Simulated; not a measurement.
# Formation energy of B_P in BP

B on a P site (B_P) in BP (F4̄3m), in a supercell of 54 atoms. The energies are r²SCAN results of an electronic-structure code. Formation energies are given under P-rich conditions. Each straight piece belongs to one charge state, whose charge is the slope; dots mark the transition levels.

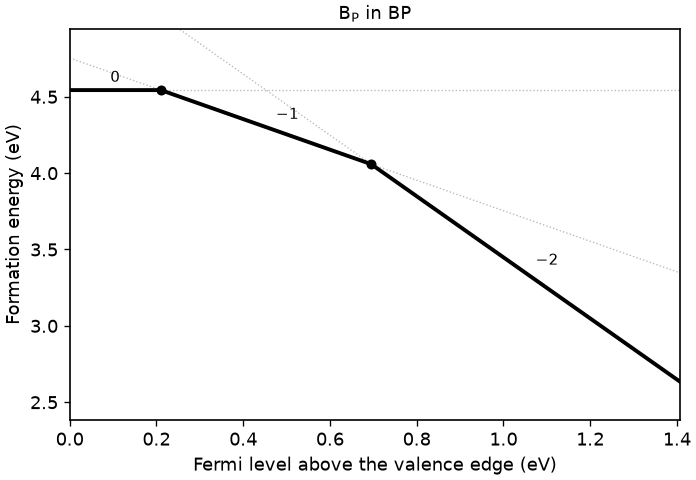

As the Fermi level rises through the gap, the lowest state goes 0 → −1 → −2. The transition levels are ε(0/−1) = 0.21 eV and ε(−1/−2) = 0.69 eV above the valence edge.

Charge states from +2 to −2 were run. In charge states +2 and +1 carriers would sit in a band of the host, so they are left out. The corrections for finite cell size reach 1.33 eV. The gap is 1.41 eV in r²SCAN, as a rule still less than the measured one. Each limit is set by that element alone; where another compound of these elements is stable, the true range is narrower.

Unless a measurement is named, the values are calculated.

Wall times in the study that this comes from, which may hold more runs than are used here, all on 4 threads of Arm Neoverse V2, shared host:

| run | level | formula | atoms | charge | k-mesh | cutoff | runs | wall time |
| --- | --- | --- | --- | --- | --- | --- | --- | --- |
| relaxation of atoms | r2SCAN | B14P13 | 54 | -2 to +2 | 2×2×2 | 500 eV | 3 | 2.1 to 3.2 min each |
| relaxation of atoms | r2SCAN, spin-polarised | B14P13 | 54 | -1 to +2 | 2×2×2 | 500 eV | 4 | 4.9 to 14 min each |
| relaxation of atoms | r2SCAN | BP | 2 | 0 | 6×6×6 | 500 eV | 1 | 0.99 s |
| SCF, from a saved state | r2SCAN | B14P13 | 54 | -2 to +2 | 2×2×2 | 500 eV | 7 | 20 s to 8.6 min each |
| SCF and fields at the nuclei, from a saved state | r2SCAN, spin-polarised | B14P13 | 54 | -1 to +2 | 2×2×2 | 500 eV | 4 | 47 to 54 s each |
| SCF and bands | r2SCAN | BP | 2 | 0 | 6×6×6 | 500 eV | 1 | 1.7 s |
| place-levels (post-processing) | r2SCAN | B14P13 | 54 | 0 | – | – | 1 | 0.53 s |

Each time is that of one step. Some steps read the files of earlier runs, which need not all be listed here.
